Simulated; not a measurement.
## Single-point calculation of Si

The run: single-point calculation of Si (P2₁, 4 atoms in the cell). Method and program: DFT LDA, scalar-relativistic, plane waves, PAW, PAW set soft_1, no spin polarisation.

The structure derives from an entry of the Crystallography Open Database. Figures and captions count atoms from 1; the log counts them from 0 in places.

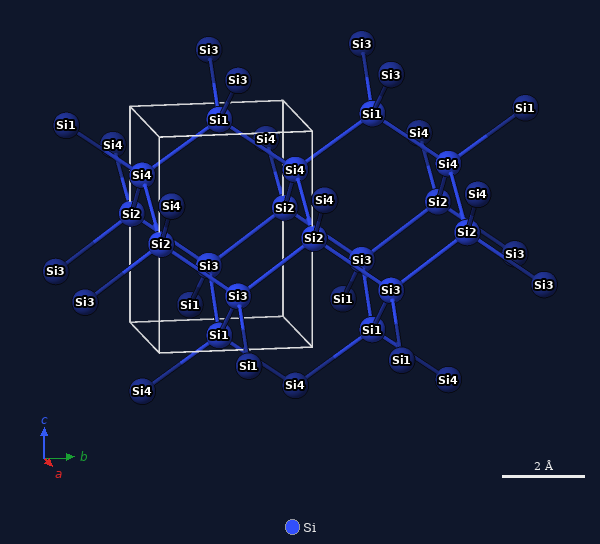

Fig. 1: The input geometry (ball-and-stick view of the cell of the calculation, repeated 1 × 2 × 1, seen slightly off an axis; neighbours outside the cell are drawn fainter; atoms are numbered from 1 in the order of the input). Near neighbours in the crystal (not all of them lie inside the picture): Si has 4 Si at 2.31 to 2.37 Å.

### The input
```yaml
crystal:
  lattice:
    - [0.0, -2.7007989451, -2.7007989451]
    - [0.0, 2.7007989451, -2.7007989451]
    - [5.4015978902, 0.0, 0.0]
  atoms:
    - { symbol: Si, position: [0.5216250453, 0.4840373686, 0.0] }
    - { symbol: Si, position: [-0.0216250453, 0.0159626314, 0.5] }
    - { symbol: Si, position: [0.0116353238, 0.5128193977, 0.25] }
    - { symbol: Si, position: [0.4883646762, -0.0128193977, 0.75] }
basis:
  ecutwfc: 420
kpoints:
  mp_grid: { grid: [10, 10, 6] }
hamiltonian:
  xc: lda
  pseudopotentials: { kind: paw, paw: { folder: soft_1 } }
scf:
  occupations: { method: gaussian, width: 0.05 }
output:
  forces: true
  stress: true
  eigenvalues: true
  write_density: true
  write_potential: true
  elf: true
  volumetric_format: npy
```

Hardware: 1 thread of Arm Neoverse N1, 98 GiB of memory available, shared host.

Run as:
```bash
dft run input.yaml --threads 1 --pin off --max-ram 2048MiB --backend cpu --events-out ev --progress --plain --runs-dir out
```

### Output
```
Warning: [file] the record states the generating functional pbe (its physics header spells it `PBE`), which answers neither for hamiltonian.xc's functional nor for the lda family's — results may be inconsistent (PPs are generated against a specific XC)
Engine: dft, aarch64-unknown-linux-gnu
Pseudopotentials: kind: paw
Pseudopotential: Si, paw, valence charge 4, recommended cutoff 420 eV (normal), [file]
Functional definition: SPW92
  exchange = slater_x
  correlation = pw_c
Crystal: 4 atoms, lattice volume = 78.802 Å³
Basis set: ecut = 420 eV, 1523 PW (Γ)
Bands: 12, of which v1, the nominal top of the filled ones, is band 8 counted from 1 (7 counted from 0)
Symmetry: 2 space group operations
Space group: P21 (ITA 4), of the structure as read, at distance tolerance 4.3e-5 Å
k-points: 208 of 600 (time reversal used)
Non-local potential: Si, projectors of the file, l = 0: 2, l = 1: 2, l = 2: 1
PAW form: soft (Blöchl's): semilocal exchange-correlation on the pseudo side does not see the compensation charge
PAW frozen core: Si, regenerated for the run's functional, and the local potential with it (the file was generated under x = pbe(κ = 0.804, μ = 0.2195149727645171), c = pbe(β = 0.06672455060314922))
PAW one-centre angular grid: Si, 110 points (default); XC on 64 Gauss nodes
Initial density: superposition of atomic densities (chi_scale 0.1, normalization cell)
Initial wavefunctions: pseudopotential atomic-orbital guess
Functional: x = slater, c = lda
SCF iter   1: F=—  HF=-2435.090233 eV  |F-HF|=—  |Δ(HF+E_count)|=         —  Δρ=4.70e-2  dr2=1.66e0  ethr=3.10e-3  ⟨swp⟩=7.2  Hψ=20050  notcnv=0
preconditioner: auto → none  [insulator: Δε(μ)=0.838 eV  Ē_g=8.084 eV  σ=0.050 eV  W_gap=1.00  n_scr=14 (ndim 8)  ℏωp=16.7 eV  f_vac=0.000  D(μ)=0.00/eV (n_scr^D=0)  ε∞_Penn≈5.3]
SCF iter   2: F=—  HF=-2434.619968 eV  |F-HF|=—  |Δ(HF+E_count)|=   4.70e-1  Δρ=1.94e-2  dr2=2.33e-1  ethr=3.10e-3  ⟨swp⟩=3.2  Hψ=6670  notcnv=0
SCF iter   3: F=—  HF=-2434.556862 eV  |F-HF|=—  |Δ(HF+E_count)|=   6.31e-2  Δρ=1.81e-3  dr2=1.85e-3  ethr=1.46e-3  ⟨swp⟩=3.0  Hψ=4924  notcnv=0
SCF iter   4: F=—  HF=-2434.556701 eV  |F-HF|=—  |Δ(HF+E_count)|=   1.61e-4  Δρ=3.19e-4  dr2=2.02e-4  ethr=1.16e-5  ⟨swp⟩=2.5  Hψ=4267  notcnv=0
SCF iter   5: F=—  HF=-2434.556630 eV  |F-HF|=—  |Δ(HF+E_count)|=   7.15e-5  Δρ=4.69e-5  dr2=9.04e-7  ethr=1.26e-6  ⟨swp⟩=2.4  Hψ=3879  notcnv=0
SCF iter   6: F=—  HF=-2434.556632 eV  |F-HF|=—  |Δ(HF+E_count)|=   1.86e-6  Δρ=1.32e-5  dr2=1.26e-7  ethr=6.25e-10  ⟨swp⟩=11.8  Hψ=21891  notcnv=0
SCF iter   7: F=-2434.556632 eV  HF=-2434.556632 eV  |F-HF|=1.85e-8  |Δ(HF+E_count)|=   5.99e-9  Δρ=4.41e-6  dr2=2.50e-8  ethr=6.25e-10  ⟨swp⟩=8.9  Hψ=15215  notcnv=0
SCF 1 converged in 7 iterations: F = -2434.556632 eV  dr2 = 2.50e-8
  greatest PAW one-centre occupation: 0.630 electrons in one spin orbital (limit 2), on the Si atom at site 1 (counted from 0), in its partial waves of l = 0
```

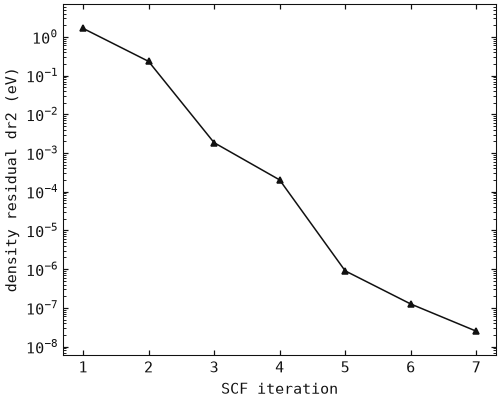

Fig. 2: Convergence of the self-consistent field: density residual dr2 against the SCF iteration. The residual falls at every step.

```
SCF converged after 7 iterations
Free energy (F): -2434.556632 eV
Harris-Foulkes:  -2434.556632 eV  (|F-HF|=1.85e-8)
Internal energy: -2434.556632 eV  (E = F + TS)
E sigma→0 (E₀):  -2434.556632 eV
Fermi energy:    6.432781 eV
--- Per-component energies (eV) ---
  E_band       = 17.542744
  E_kinetic    = 163.592768
  E_local      = -99.131510  (includes V_loc(G=0)·N_el)
  E_nonlocal   = 95.711585
  E_hartree    = 29.157237
  E_xc         = -224.389577
  E_vxc        = -192.662288  (∫ρ·V_xc dr)
  E_paw        = -1940.024672  (= ΣΔE_a)
  E_vpaw       = -8.282480  (= ΣTr[D̂ρ^β])
  E_aug_tail   = 0.000144  (compensation charges beyond the density's cutoff)
  E_ewald      = -459.809930
  E_core_change = 0.337323  (= ΣΔE_core)
  E_smearing   = -0.000000  (= −TS)
  E_closure    = -0.000000  (closes the sum)
  Σ components = -2434.556632   (vs F -2434.556632, Δ=0.00e0)
--- Forces (eV/Å), atoms counted from 1 ---
  atom   1  Si    -0.02864878     0.54579097     0.21452954
  atom   2  Si    -0.02864878    -0.54579097    -0.21452954
  atom   3  Si     0.02864863    -0.18694079    -0.22187644
  atom   4  Si     0.02864863     0.18694079     0.22187644
  max |Σ_I F_I| component: 3.00e-7 eV/Å
--- Stress (GPa, compression-positive) ---
       -0.197157       0.000000       0.000000
        0.000000      -0.414458       0.073989
        0.000000       0.073989      -0.001384
  P = ⅓ Tr σ = -0.2043 GPa (-2.043 kbar)
--- Band table (eV; the first three rows and the last of 208) ---
  k-point 0: bands = ["-5.8638", "-1.6654", "-1.6530", "3.3138", "3.3431", "6.1163", "6.1517", "6.2300", "6.8640", "6.8859", "8.7475", "8.7544"]
  k-point 1: bands = ["-5.7405", "-2.8871", "-0.2865", "3.4246", "3.4526", "5.5296", "5.7290", "5.7650", "6.7188", "7.2350", "8.4575", "9.3394"]
  k-point 2: bands = ["-5.3727", "-3.9317", "1.1802", "3.7472", "3.7714", "4.1935", "4.9985", "5.0026", "6.8369", "7.8384", "8.0329", "10.3956"]
  k-point 207: bands = ["-1.5829", "-1.5829", "-1.3845", "-1.3845", "2.2316", "2.2316", "2.3043", "2.3043", "10.2773", "10.2773", "10.4392", "10.4392"]
```

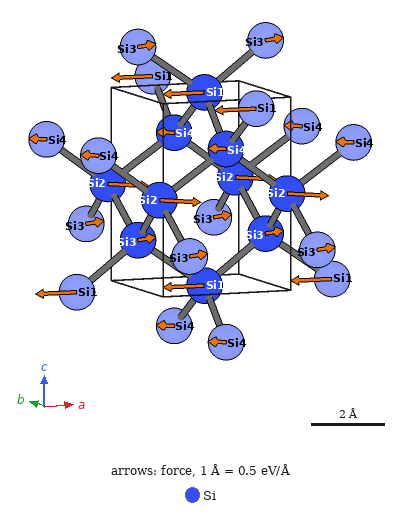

Fig. 3: Forces on the atoms as orange arrows (ball-and-stick view of the cell of the calculation, seen slightly off an axis; neighbours outside the cell are drawn fainter; atoms are numbered from 1 in the order of the input). The largest act on Si1, Si2 (0.59 eV/Å); Si3, Si4 (0.29 eV/Å). The geometry is not a stationary point of this energy.

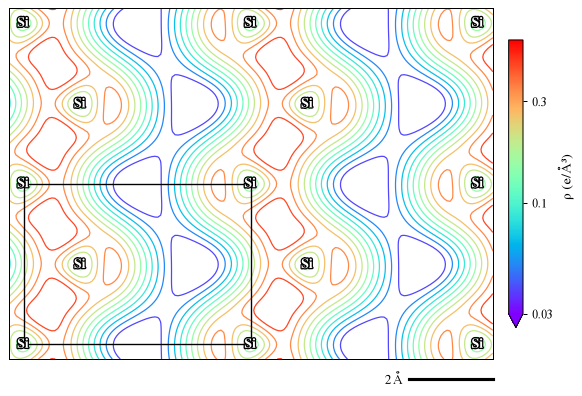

Fig. 4: Valence pseudo-density on the (100) plane of the conventional cell. The section cuts through Si sites. Si–Si (2.33 Å): ρ at the midpoint is about 0.58 e/Å³, a local maximum along the line. Si–Si (2.33 Å): ρ is about 0.58 e/Å³ halfway, a local maximum along the line. Away from the nuclei the density in this plane falls to 0.02 e/Å³ at its lowest. In a PAW calculation such maps are meaningful between the atoms, not at the nuclei.

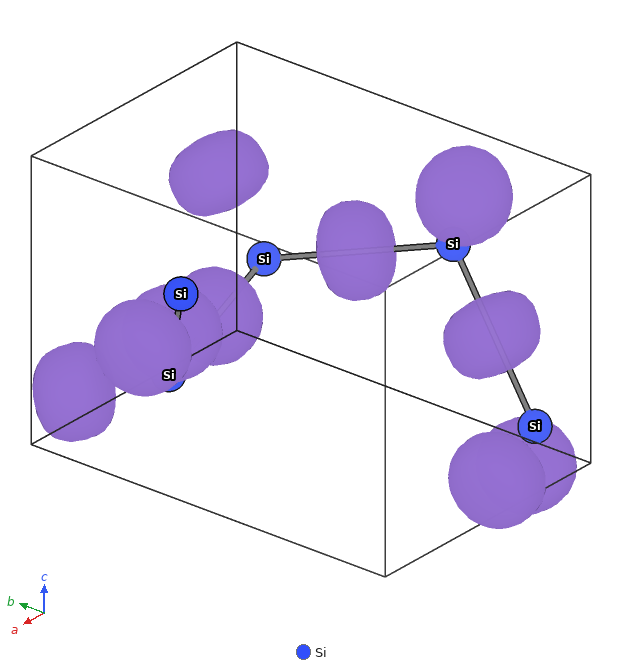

Fig. 5: Isosurface of the ELF at 0.85 (purple), seen at an oblique angle. Core shells and regions of very low density are left out. Sticks mark near contacts. The outline is the cell set on symmetry axes. Values along the shortest contacts: Si–Si (2.31 Å): the ELF peaks at about 0.95 between the atoms, as expected for localised, shared-pair bonding.

### Key numbers

- outcome: converged
- space group (tolerance 0.01 Å): P2₁ (4)
- electrons treated: 16
- free energy: −2434.5566 eV
- Fermi energy: 6.433 eV
- gap on the k-point mesh: 0.41 eV
- pressure: −0.20 GPa
- largest force (length of the vector): 0.587 eV/Å
- wall time: 64 s
- peak memory: 0.46 GiB

### Notes

Warnings of the run: the PAW datasets were made with another functional.
